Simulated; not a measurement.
# Geometry relaxation of PH3

PH3, computed with RKS PBE0-D4/def2-TZVP.

Figures and captions count atoms from 1; the log counts them from 0 in places.

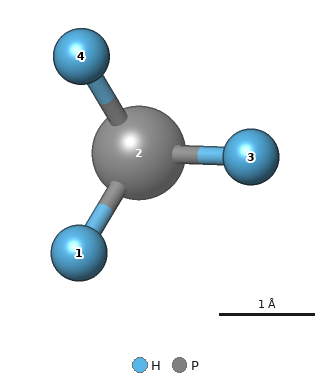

**Figure 1.** The structure as given in the input (ball-and-stick view, seen on its broad side; atoms are numbered from 1 in the order of the input). Bond lengths as drawn: H–P 1.42 Å.

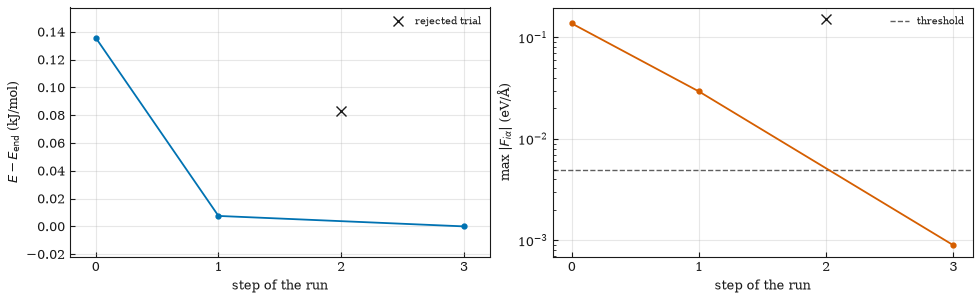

**Figure 2.** Progress of the relaxation, step by step (the first geometry is step 0 here and step 1 in the log). After 3 geometry steps the energy has fallen by 0.14 kJ/mol. The largest force component goes from 0.14 to 0.0009 eV/Å. The line search rejected the trial step at point 2 (counted from 0) and went back. The atom that moves furthest after the best rigid fit is P2 (0.011 Å). Largest moves by element: P 0.011 Å, H 0.009 Å. (Atoms are counted from 1 in the order of the input.)

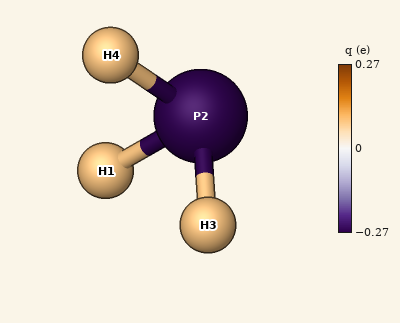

**Figure 3.** Mulliken charges, as the colour of each atom (ball-and-stick view, seen at a tilt; atoms are numbered from 1 in the order of the input; Mulliken charges depend strongly on the basis). By element: H +0.09 and P −0.26 e.

The input that produced these results follows, with the program's output.

The input:
```yaml
crystal:
  periodic: [false, false, false]
  atoms:
    - {symbol: H, position_ang: [1.322007, 1.037795, 1.916023]}
    - {symbol: P, position_ang: [0.048533, 0.421462, 1.836624]}
    - {symbol: H, position_ang: [-0.376353, 0.909683, 3.100929]}
    - {symbol: H, position_ang: [0.506548, -0.814282, 2.357378]}
basis:
  gaussian: {orbitals: def2-TZVP}
hamiltonian: {xc: pbe0, dispersion: d4}
relax: {f_tol: 0.005, max_steps: 200}
```

Run as:
```bash
dft run in.yaml --threads 8 --pin off --events-out ev --progress --plain --max-ram 19148MiB
```

Log:
```
Functional definition: PBE0
  name "PBE0"
  cite "Adamo & Barone, J. Chem. Phys. 110, 6158 (1999) doi:10.1063/1.478522"
  cite "Perdew, Burke & Ernzerhof, Phys. Rev. Lett. 77, 3865 (1996) doi:10.1103/PhysRevLett.77.3865"
  parent pbe
  parameter a = 0.25
  parameter kappa = 0.804
  parameter beta = 0.06672455060314922
  exchange = (1 - a)*pbe_x(kappa = kappa, mu = beta*pi^2/3) + a*exact_x
  correlation = pbe_c(beta = beta)
414 factors; their error is unknown
mean field evaluation 1: about -9333.5465 eV, gradient 1.1e1 eV
mean field evaluation 2: about -9333.7788 eV, gradient 8.0e0 eV
mean field evaluation 4: about -9333.9321 eV, gradient 2.1e-1 eV
mean field evaluation 8: about -9333.9404 eV, gradient 9.5e-4 eV
mean field -9333.94040707 eV, -343.0159831877 hartree, gradient 4.8e-5 eV, S^2 0.000000; 0 other end points of the search recorded, 0 dependent functions left out
the calculation of the forces begins
reference -9333.94042945 eV, -343.0159840103 hartree; 9, 9 occupied and 46, 46 virtual orbitals, 414 factors
relax step   1: F+E_penalty+E_count = -9333.96425241 eV  Δ(F+E_penalty+E_count) = +0.000e0 eV  max|allowed force component| = 1.375e-1 eV/Å  Δτ_max = 0.0000 Å  (20 SCF iters, accepted)
these checks for a lower state are left out or cut short: starts, cluster_reference, orbital_swaps, neighbouring_geometries, increment
414 factors; their error is unknown
mean field evaluation 16: about -9333.9417 eV, gradient 1.5e-5 eV
mean field -9333.94171710 eV, -343.0160313307 hartree, gradient 1.9e-5 eV, S^2 0.000000; 0 other end points of the search recorded, 0 dependent functions left out
the calculation of the forces begins
reference -9333.94173950 eV, -343.0160321538 hartree; 9, 9 occupied and 46, 46 virtual orbitals, 414 factors
relax step   2: F+E_penalty+E_count = -9333.96558071 eV  Δ(F+E_penalty+E_count) = -1.328e-3 eV  max|allowed force component| = 2.937e-2 eV/Å  Δτ_max = 0.0119 Å  (24 SCF iters, accepted)
these checks for a lower state are left out or cut short: starts, cluster_reference, orbital_swaps, neighbouring_geometries, increment
414 factors; their error is unknown
mean field -9333.94092558 eV, -343.0160022425 hartree, gradient 1.9e-5 eV, S^2 0.000000; 0 other end points of the search recorded, 0 dependent functions left out
the calculation of the forces begins
reference -9333.94094801 eV, -343.0160030671 hartree; 9, 9 occupied and 46, 46 virtual orbitals, 414 factors
relax step   3: F+E_penalty+E_count = -9333.96479829 eV  Δ(F+E_penalty+E_count) = +7.824e-4 eV  max|allowed force component| = 1.527e-1 eV/Å  Δτ_max = 0.0054 Å  (25 SCF iters, rejected (line search))
these checks for a lower state are left out or cut short: starts, cluster_reference, orbital_swaps, neighbouring_geometries, increment
414 factors; their error is unknown
mean field evaluation 32: about -9333.9418 eV, gradient 1.2e-5 eV
mean field -9333.94179702 eV, -343.0160342675 hartree, gradient 1.2e-5 eV, S^2 0.000000; 0 other end points of the search recorded, 0 dependent functions left out
the calculation of the forces begins
reference -9333.94181942 eV, -343.0160350908 hartree; 9, 9 occupied and 46, 46 virtual orbitals, 414 factors
relax step   4: F+E_penalty+E_count = -9333.96565949 eV  Δ(F+E_penalty+E_count) = -7.878e-5 eV  max|allowed force component| = 8.967e-4 eV/Å  Δτ_max = 0.0023 Å  (18 SCF iters, accepted)
414 factors; their error is unknown
mean field -9333.94179702 eV, -343.0160342675 hartree, gradient 1.2e-5 eV, S^2 0.000000; 1 other end points of the search recorded, 0 dependent functions left out
the calculation of the forces begins
reference -9333.94181942 eV, -343.0160350908 hartree; 9, 9 occupied and 46, 46 virtual orbitals, 414 factors
Total energy: -9333.96568190 eV, -343.0169120205 hartree
Atom 0 at     1.319280     1.034879     1.922294 Å, force     0.000328     0.000127     0.000021 eV/Å
Atom 1 at     0.041893     0.422375     1.828360 Å, force    -0.000736     0.000488     0.000773 eV/Å
Atom 2 at    -0.368230     0.905659     3.098841 Å, force     0.000263    -0.000313    -0.000897 eV/Å
Atom 3 at     0.507792    -0.808255     2.361459 Å, force     0.000145    -0.000302     0.000103 eV/Å
Dipole moment:     0.083346    -0.008436     0.118600 e Å
```

Trajectory as extended XYZ (Å, eV, eV/Å), 4 frames, from step=1 to step=4:
```
4
Properties=species:S:1:pos:R:3:forces:R:3 step=1 energy=-9333.96425
H     1.3220    1.0378    1.9160    0.0443   0.0037   0.0532
P     0.0485    0.4215    1.8366   -0.1375   0.0336  -0.1086
H    -0.3764    0.9097    3.1009    0.0565  -0.0248  -0.0011
H     0.5065   -0.8143    2.3574    0.0367  -0.0125   0.0565
4
Properties=species:S:1:pos:R:3:forces:R:3 step=2 energy=-9333.96558
H     1.3178    1.0338    1.9237    0.0260   0.0141  -0.0078
P     0.0415    0.4222    1.8270   -0.0210   0.0104   0.0054
H    -0.3663    0.9047    3.0983   -0.0115   0.0049  -0.0002
H     0.5078   -0.8060    2.3620    0.0065  -0.0294   0.0026
4
Properties=species:S:1:pos:R:3:forces:R:3 step=3 energy=-9333.96480 accepted=F
H     1.3221    1.0365    1.9219   -0.0956  -0.0444  -0.0109
P     0.0398    0.4226    1.8253    0.1046  -0.0097   0.1527
H    -0.3697    0.9069    3.1015    0.0276  -0.0357  -0.0989
H     0.5085   -0.8114    2.3622   -0.0366   0.0898  -0.0429
4
Properties=species:S:1:pos:R:3:forces:R:3 step=4 energy=-9333.96566
H     1.3193    1.0349    1.9223    0.0003   0.0001   0.0000
P     0.0419    0.4224    1.8284   -0.0007   0.0005   0.0008
H    -0.3682    0.9057    3.0988    0.0003  -0.0003  -0.0009
H     0.5078   -0.8083    2.3615    0.0001  -0.0003   0.0001
```

Key numbers:

```json
{"quantity": "outcome", "value": "converged"}
{"quantity": "total energy", "value": "−9333.9657 eV"}
{"quantity": "mean-field energy", "value": "−9333.9418 eV"}
{"quantity": "dispersion energy", "value": "−0.0239 eV"}
{"quantity": "SCF solution under orbital rotations", "value": "stable"}
{"quantity": "largest force (length of the vector) at the end", "value": "0.001 eV/Å"}
{"quantity": "dipole moment", "value": "0.70 D"}
{"quantity": "hardware", "value": "8 threads of Intel Xeon, 31 GiB of memory available, shared host"}
{"quantity": "wall time", "value": "0.55 s (CPU time 2.2 s)"}
{"quantity": "peak memory", "value": "0.47 GiB"}
```
